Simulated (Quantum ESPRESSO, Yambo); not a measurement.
# Quasiparticle gap of AgBr (Bromargyrite) in Yambo, part 2 of 2

Wanted: ground state, empty states, screening and self-energy for AgBr (Bromargyrite).

Quantum ESPRESSO 7.5 and Yambo 5.3.0; PBE and many-body steps on it, plane waves. Known limits of the many-body steps: not at the basis limit; d shell near the gap, gap tends to lie low; no spin-orbit coupling; coarse k mesh.

So far. Step 3 (Bands along the symmetry lines): The gap is 0.676 eV, as in the run before at this level. Step 4 (Empty states on the mesh, 4×4×4 mesh, 218 bands): On this mesh the gap is 0.676 eV.

## 5. Conversion and set-up

This step: Yambo 5.3.0; conversion and set-up on PBE, plane waves, norm-conserving pseudopotentials.

The states are converted to the many-body program's format and the q mesh is built.

Run with:

```
$ (cd o/x.save; p2y > p2y.log; mv SAVE ../..); yambo > setup.log
```

Output:

```text
 Yambo, version 5.3.0

 [02] CORE Variables Setup
 =========================

  [02.01] Unit cells
  ==================

  Cell kind             :  FCC
  Atoms in the cell     :  Ag  Br
  number of Ag atoms    :  1
  number of Br atoms    :  1

  List of atomic masses
  Mass of Ag    :  107.8700
  Mass of Br    :  79.90400

  List of atomic coordinates    : [cc]
  Ag1       :  0.000000  0.000000  0.000000  order 1
  Br1       :  5.456112  5.456112  5.456112  order 2

  Alat factors          :  5.456112  5.456112  5.456112 [a.u.]
  Direct lattice volume :  324.8477 [a.u.]
  Direct lattice vectors:  A[ 1 ]  A[ 2 ]  A[ 3 ]
   A[ 1 ]:  0.000000  1.000000  1.000000  [iru]
   0.000000  5.456112  5.456112  [cc]
   A[ 2 ]:  1.000000 -0.000000  1.000000  [iru]
   5.456112 -0.000000  5.456112  [cc]
   A[ 3 ]:  1.000000  1.000000  0.000000  [iru]
   5.456112  5.456112  0.000000  [cc]

  Recip. lattice volume :  0.763589 [a.u.]
  Recip. lattice vectors:  B[ 1 ]  B[ 2 ]  B[ 3 ]
   B[ 1 ]: -0.500000  0.500000  0.500000  [iku]
  -0.575793  0.575793  0.575793  [cc]
   B[ 2 ]:  0.500000 -0.500000  0.500000  [iku]
   0.575793 -0.575793  0.575793  [cc]
   B[ 3 ]:  0.500000  0.500000 -0.500000  [iku]
   0.575793  0.575793 -0.575793  [cc]

  [02.02] Symmetries
  ==================

  Inversion symmetry    : yes
  Spatial inversion     : yes
  Inversion index       :  25
  K-space Time-reversal : no
  Magnetic symmetries   : no
  Group table correct   : yes
  Symmetries units      :  [cc]

   [S  1]:   1.0000     -0.31888E-16 -0.31888E-16 -0.31888E-16   1.0000      0.31888E-16  0.31888E-16  0.31888E-16   1.0000
   [S  2]:  -1.0000      0.31888E-16 -0.31888E-16  0.31888E-16  -1.0000      0.31888E-16 -0.31888E-16 -0.31888E-16   1.0000
   [S  3]:  -1.0000     -0.31888E-16  0.31888E-16  0.31888E-16   1.0000     -0.31888E-16 -0.31888E-16  0.31888E-16  -1.0000
[...]
[... 36 further rows ...]
   [S 47]: -0.31888E-16   1.0000      0.31888E-16  0.31888E-16 -0.31888E-16  -1.0000       1.0000      0.31888E-16 -0.31888E-16
   [S 48]: -0.31888E-16  -1.0000     -0.31888E-16  0.31888E-16  0.31888E-16   1.0000       1.0000     -0.31888E-16  0.31888E-16

  [02.03] Reciprocal space
  ========================

  nG shells         :  309
  nG charge         :  29123
  nG WFs            :   4439
  nC WFs            :   3695
  G-vecs. in first 30 shells:  [ Number ]
     1    9   15   27   51   59   65   89  113
    137   169   181   229   259   283   307   331   339
    387   411   459   531   537   561   609   645   701
    725   749   821
  ...
  Shell energy in first 30 shells:  [ mHa ]
    0.00000      497.307      663.076      1326.15      1823.46      1989.23      2652.30      3149.61      3315.38
    3978.46      4475.76      5304.61      5801.91      5967.68      6630.76      7128.07      7293.83      7956.91
[...]
BZ  K-points                                      :   64

  K/Q-points units:
  rlu = crystal or reduced units; cc = cartesian coordinates; iku = interal k-units

  K [1]          [rlu]:  0.000000  0.000000  0.000000
         WF components:   3695
  K [2]          [rlu]: -0.87945E-17  0.50833E-17  0.25000
         WF components:   3647
  K [3]          [rlu]:  0.17589E-16 -0.10167E-16 -0.50000
         WF components:   3648
  K [4]          [rlu]: -0.37208E-17  0.25000      0.25000
         WF components:   3615
  K [5]          [rlu]:  0.15450E-17  0.25000     -0.50000
         WF components:   3637
  [... 2 further k-points ...]
  K [8]          [rlu]:  0.250000 -0.500000 -0.250000
         WF components:   3636

  [02.05] Energies & Occupations
  ==============================

  [X] === General ===
  [X] Electronic Temperature                        :  0.000000  0.000000 [eV K]
  [X] Bosonic    Temperature                        :  0.000000  0.000000 [eV K]
  [X] Finite Temperature mode                       : no
  [X] El. density                                   :  0.74786E+24 [cm-3]
  [X] Fermi Level                                   :  9.392987 [eV]

  [X] === Gaps and Widths ===
  [X] Conduction Band Min                           :  0.676466 [eV]
  [X] Valence Band Max                              :  0.000000 [eV]
  [X] Filled Bands                                  :  18
  [X] Empty Bands                                   :   19  218
  [X] Direct Gap                                    :  2.544364 [eV]
  [X] Direct Gap localized at k                     :  1
  [X] Indirect Gap                                  :  0.676466 [eV]
  [X] Indirect Gap between kpts                     :  3  1
  [X] Last valence band width                       :  2.238986 [eV]
  [X] 1st conduction band width                     :  4.251732 [eV]

  E @ K [1]:  [eV]
  -90.08440 -60.60284 -60.60284 -60.60251 -60.60251 -60.60251 -53.60556 -53.60556
  -53.60556 -14.96934  -2.72106  -2.72106  -2.72106  -2.72037  -2.72037  -1.86790
   -1.86790  -1.86790   0.67647   9.93330   9.93330   9.93330  11.21786  11.73395
[...]
occ @ K [1]
[...]
E @ K [2]:  [eV]
[...]
occ @ K [2]
[...]
E @ K [3]:  [eV]
[...]
occ @ K [3]
[...]
E @ K [4]:  [eV]
[...]
occ @ K [4]
[...]
E @ K [5]:  [eV]
[...]
occ @ K [5]
[...]
[... 2 further k-points ...]
  E @ K [8]:  [eV]
[...]
occ @ K [8]
[...]
0.000000  0.000000  0.000000  0.000000  0.000000  0.000000  0.000000  0.000000
   0.000000  0.000000  0.000000  0.000000  0.000000  0.000000  0.000000  0.000000

 [03] Transferred momenta grid and indexing
 ==========================================

 IBZ Q-points                                      :   8
 BZ  Q-points                                      :   64

 K/Q-points units:
 rlu = crystal or reduced units; cc = cartesian coordinates; iku = interal k-units

 Q [1]          [rlu]:  0.000000  0.000000  0.000000
 Q [2]          [rlu]:  0.87369E-17  0.87369E-17  0.25000
 Q [3]          [rlu]: -0.17474E-16 -0.17474E-16 -0.50000
[...]
Q [7]          [rlu]:  0.55646E-16 -0.50000     -0.50000
 Q [8]          [rlu]:  0.250000 -0.500000 -0.250000

  [03.01] X indexes
  =================

   [03.01.01] Sigma indexes
   ========================

 [06] Game Over & Game summary
```

Hardware: 1 MPI rank of Intel Xeon 6975P-C (Granite Rapids), shared host.

## 6. Screening and self-energy, 4×4×4 mesh, 218 bands, screening to 210.9 eV

G0W0 replaces the xc potential by the self-energy, built once from these orbitals. Only a window of levels is corrected, while the sums run over the empty bands that the input names.

This step: G0W0 on PBE, plane waves, norm-conserving pseudopotentials.

Input file gw1.in:

```
HF_and_locXC
gw0
dyson
ppa
em1d
rim_cut
RandQpts= 1000000
RandGvec= 1 RL
EXXRLvcs= 76 Ry
VXCRLvcs= 304 Ry
Chimod= "HARTREE"
% BndsRnXp
 1 | 218 |
%
NGsBlkXp= 15.5 Ry
% LongDrXp
 1 | 1 | 1 |
%
% GbndRnge
 1 | 218 |
%
DysSolver= "n"
ExtendOut
PPAPntXp= 27.21138 eV
% QPkrange
 3 | 3 | 17 | 20 |
 1 | 1 | 17 | 20 |
%
```

Run with:

```
$ OMP_NUM_THREADS=1 mpirun -n 4 yambo -F gw1.in -J gw1 -C gw1 > gw1.log
```

Output:

```text
 Yambo, version 5.3.0

 [02] CORE Variables Setup
 =========================

  [... cell, symmetries and grids as in the set-up ...]

  [02.05] Energies & Occupations
  ==============================

  [X] === General ===
  [X] Electronic Temperature                        :  0.000000  0.000000 [eV K]
  [X] Bosonic    Temperature                        :  0.000000  0.000000 [eV K]
  [X] Finite Temperature mode                       : no
  [X] El. density                                   :  0.74786E+24 [cm-3]
  [X] Fermi Level                                   :  9.392987 [eV]

  [X] === Gaps and Widths ===
  [X] Conduction Band Min                           :  0.676466 [eV]
  [X] Valence Band Max                              :  0.000000 [eV]
  [X] Filled Bands                                  :  18
  [X] Empty Bands                                   :   19  218
  [X] Direct Gap                                    :  2.544364 [eV]
  [X] Direct Gap localized at k                     :  1
  [X] Indirect Gap                                  :  0.676466 [eV]
  [X] Indirect Gap between kpts                     :  3  1
  [X] Last valence band width                       :  2.238986 [eV]
  [X] 1st conduction band width                     :  4.251732 [eV]

 [03] Transferred momenta grid and indexing
 ==========================================

 IBZ Q-points                                      :   8
 BZ  Q-points                                      :   64

 K/Q-points units:
 rlu = crystal or reduced units; cc = cartesian coordinates; iku = interal k-units

 Q [1]          [rlu]:  0.000000  0.000000  0.000000
 Q [2]          [rlu]:  0.87369E-17  0.87369E-17  0.25000
 Q [3]          [rlu]: -0.17474E-16 -0.17474E-16 -0.50000
 Q [4]          [rlu]: -0.27823E-16  0.25000      0.25000
 Q [5]          [rlu]: -0.58773E-17  0.25000      0.50000
 Q [6]          [rlu]: -0.17474E-16  0.25000     -0.25000
 Q [7]          [rlu]:  0.55646E-16 -0.50000     -0.50000
 Q [8]          [rlu]:  0.250000 -0.500000 -0.250000

 [04] Coloumb potential Random Integration (RIM)
 ===============================================

  [04.01] RIM initialization
  ==========================

  * Diagonal components only detected *

  8 x (sBL volume)        :  0.095449 [a.u.]
  sBZ random points       :  1000000
  Points outside the sBZ  :   7987327
  RL volume               :  0.763589 [a.u.]
  Integrated volume       :  0.764801 [a.u.]

  [04.02] RIM integrals
  =====================

  Gamma point sphere radius             :  0.082897 [a.u.]
  Points outside the sphere             :   799513
  [Int_sBZ(q=0) 1/q^2]*(Vol_sBZ)^(-1/3) =:  7.764325
                                 should be <:  7.795600

  Summary of Coulomb integrals for non-metallic bands |Q|[au] RIM/Bare

  Q [1] 0.100000E-4 0.995988 * Q [2] 0.249326 1.066027
  Q [4] 0.287897 1.065367 * Q [6] 0.407147 1.027704
  Q [5] 0.477423 1.020621 * Q [3] 0.498652 1.018189
  Q [7] 0.575793 1.014680 * Q [8] 0.643756 1.011664

 [05] Dipoles
 ============

  [05.01] Setup: observables and procedures
  =========================================

 [06] Dynamic Dielectric Matrix (PPA)
 ====================================

 [WR./gw1//ndb.pp]---------------------------------------------------------------
  Brillouin Zone Q/K grids (IBZ/BZ)                :    8   64    8   64
  RL vectors                                       :   4477 [WF]
  Coulomb cutoff potential                         : none
  Electronic Temperature                           :  0.000000 [K]
  Bosonic    Temperature                           :  0.000000 [K]
  PPA    diel. fun.  energies                      : Perdew, Burke & Ernzerhof(X)+Perdew, Burke & Ernzerhof(C)
  wavefunctions                                    : Perdew, Burke & Ernzerhof(X)+Perdew, Burke & Ernzerhof(C)
  Global Gauge                                     : length
  X matrix size                                    :   387
  X band range                                     :    1  218
  X e/h energy range                               : -1.000000 -1.000000 [eV]
  X Time ordering                                  : R
  X Hxc Kernel                                     : HARTREE
  X Drude frequency                                :  0.000000  0.000000
  X poles                                          :  100.0000 [o/o]
  RL vectors in the sum                            :   4477
  [r,Vnl] included                                 : yes
  Field direction                                  :  0.577350E-5  0.577350E-5  0.577350E-5
  BZ energy Double Grid                            : no
  BZ energy DbGd points                            : 0
  BZ Q point size factor                           : -1.000000
  X Optical Averaged directions                    : none

 [07] Local Exchange-Correlation + Non-Local Fock
 ================================================

 [VXC] Plane waves :  29123
 [EXS] Plane waves :   3719

 QP @ state[ 1 ] K range:  1  1
 QP @ state[ 1 ] b range:  17  20
 QP @ state[ 2 ] K range:  3  3
 QP @ state[ 2 ] b range:  17  20

 [xc] Functional : Perdew, Burke & Ernzerhof(X)+Perdew, Burke & Ernzerhof(C)
 [xc] LIBXC used to calculate xc functional
  PP Number of Atomic Species                      :  2
  NLCC RL compoments                               :  29123
  PP Number of Atomic Species                      :  2
  NLCC RL compoments                               :  29123

 [xc] E_xc :  -26.50061 [Ha]
      E_xc :  -53.00121 [Ry]

  Local XC kind (lXC) : Perdew, Burke & Ernzerhof(X)+Perdew, Burke & Ernzerhof(C)
  Non-Local XC kind (nlXC) : Hartree-Fock

  Corrections @ K [1] :  [eV]
 <17|nlXC|17> = -19.81458  0.64240E-17 <17|lXC|17> = -14.89958 -0.94408E-16
 <18|nlXC|18> = -19.81459  0.60806E-17 <18|lXC|18> = -14.89958  0.000000
 <19|nlXC|19> = -7.855289  0.69266E-18 <19|lXC|19> = -11.58099  0.000000
 <20|nlXC|20> = -6.470836  0.66528E-19 <20|lXC|20> = -11.58769  0.000000

  Corrections @ K [3] :  [eV]
 <17|nlXC|17> = -26.08885 -0.50181E-18 <17|lXC|17> = -20.90963  0.000000
 <18|nlXC|18> = -26.08887 -0.25514E-16 <18|lXC|18> = -20.90963  0.000000
 <19|nlXC|19> = -5.381687 -0.46963E-18 <19|lXC|19> = -9.309768 -0.17702E-16
 <20|nlXC|20> = -9.470413  0.97307E-18 <20|lXC|20> = -14.51292 -0.47204E-16

 [08] Dyson equation: Newton solver
 ==================================

  [08.01] G0W0 (W PPA)
  ====================

  [  GW  ] Bands range     :    1  218
  [GW/PPA] G damping       :  0.100000 [eV]

  QP @ state[ 1 ] K range:  1  1
  QP @ state[ 1 ] b range:  17  20
  QP @ state[ 2 ] K range:  3  3
  QP @ state[ 2 ] b range:  17  20

   Sc/G bands                                       :    1  218
   Sc/G damping                                     :  0.100000 ev
   Sc bands terminator                              : no
   Sx RL components                                 :   3719

   QP @ state[ 1 ] K range                          :  1  1
   QP @ state[ 1 ] b range                          :  17  20
   QP @ state[ 2 ] K range                          :  3  3
   QP @ state[ 2 ] b range                          :  17  20
   GF energies kind                                 : Perdew, Burke & Ernzerhof(X)+Perdew, Burke & Ernzerhof(C)
   GF WF`s kind                                     : Perdew, Burke & Ernzerhof(X)+Perdew, Burke & Ernzerhof(C)
   Xs energies kind                                 : Perdew, Burke & Ernzerhof(X)+Perdew, Burke & Ernzerhof(C)
   Xs WF`s kind                                     : Perdew, Burke & Ernzerhof(X)+Perdew, Burke & Ernzerhof(C)

 [11] Game Over & Game summary
```

This step gave:

| Item | Value |
| --- | --- |
| G0W0 gap on the points computed | 2.093 eV |
| starting gap on the mesh | 0.6765 eV |
| k of the valence top | 0, 0, -0.5 |
| k of the conduction bottom | 0, 0, 0 |
| least direct G0W0 gap on the computed points | 4.463 eV |
| Z at the valence top | 0.8014 |
| Z at the conduction bottom | 0.8277 |

The gap on the mesh goes from 0.68 eV to 2.09 eV, a correction of +1.42 eV.

Limits: finite bands, cutoff and mesh; d shell near the gap, gap tends to lie low; no spin-orbit coupling; coarse k mesh. v1 is the top filled band, c1 the lowest empty one. The levels before and after the correction (eV, zero at the valence-band top of each column):

```csv
,conduction bottom,valence top
Kohn-Sham,0.68,0.00
G0W0,2.09,0.00
```

```csv
,level,energy (eV)
Kohn-Sham,Γ v2-v1,-1.868
Kohn-Sham,Γ c1,0.676
Kohn-Sham,Γ c2,9.933
Kohn-Sham,(0 0 -0.5) v2-v1,0.000
Kohn-Sham,(0 0 -0.5) c1,3.790
Kohn-Sham,(0 0 -0.5) c2,6.489
G0W0,Γ v2-v1,-2.370
G0W0,Γ c1,2.093
G0W0,Γ c2,11.921
G0W0,(0 0 -0.5) v2-v1,0.000
G0W0,(0 0 -0.5) c1,5.218
G0W0,(0 0 -0.5) c2,7.981
```

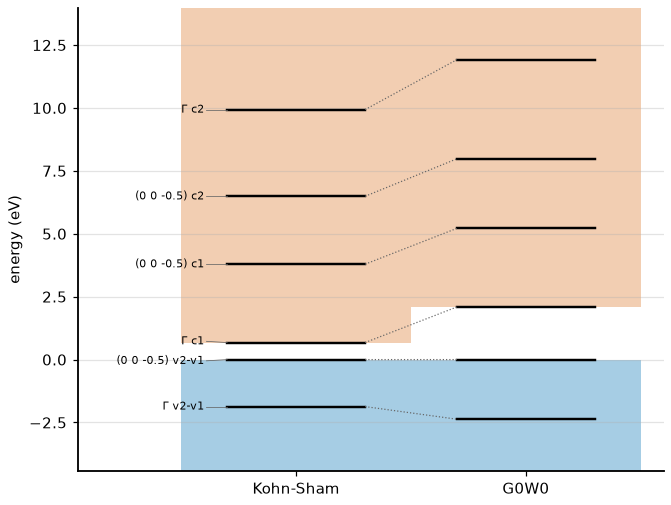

Levels before and after the correction. Shaded: valence and conduction bands.

## 7. Where the time went

Times are wall times on the hardware named with each run, good to a factor of about two.

```csv
step,time,memory (GiB)
ground state,9 s,0.29
bands along the symmetry lines,6.5 s,0.26
empty states on the mesh,17 s,0.51
```

## 8. Outcome

```json
{
  "PBE gap": "0.68 eV, indirect",
  "G0W0 gap on the mesh": "2.09 eV",
  "GW settings": "4×4×4 mesh, 218 bands, screening to 210.9 eV, Godby-Needs plasmon pole",
  "known limits": "not at the basis limit; d shell near the gap, gap tends to lie low; no spin-orbit coupling; coarse k mesh"
}
```

What this shows: G0W0 moves the gap on the mesh from 0.68 eV to 2.09 eV (+1.42 eV), with Z of 0.80 and 0.83 at the edges. Only 2 of the mesh's irreducible points were corrected, so a valley elsewhere could overtake. The dearest step here is «screening and self-energy». Bands and cutoff are finite, so the gap is not at the basis limit. The miss can reach some tenths of an eV and take either sign; the mesh is an error of its own. In the G0W0 run levels were corrected at 2 k points alone, so a gap called «on the mesh» is the least over those, and an edge elsewhere would be missed. The 4×4×4 mesh is coarse for this cell, which bears on the long-range parts of exchange and screening. A d shell, filled or nearly so, lies near the gap. One-shot GW converges very slowly in bands there, not always from below, and on a semilocal start the gap tends to come out low; starts rich in exact exchange can overshoot instead. The many-body steps are scalar-relativistic: spin-orbit coupling is not in them.

[Paths, hosts, dates, memory and timing lines, banners, echoed tables and standing remarks are left out of the program output.]

[Logs are printed without paths, hosts, clocks, repeated set-up lines and the standing remarks that a program may print on its own settings, such as how far it seeks lower states.]

[Runs of the session that timed out or met a known fault of the program may be left out.]

[Hosts, paths, dates, database ids (printed as entryN), source tags and the programs' standing remarks are cut or masked in the printed files.]
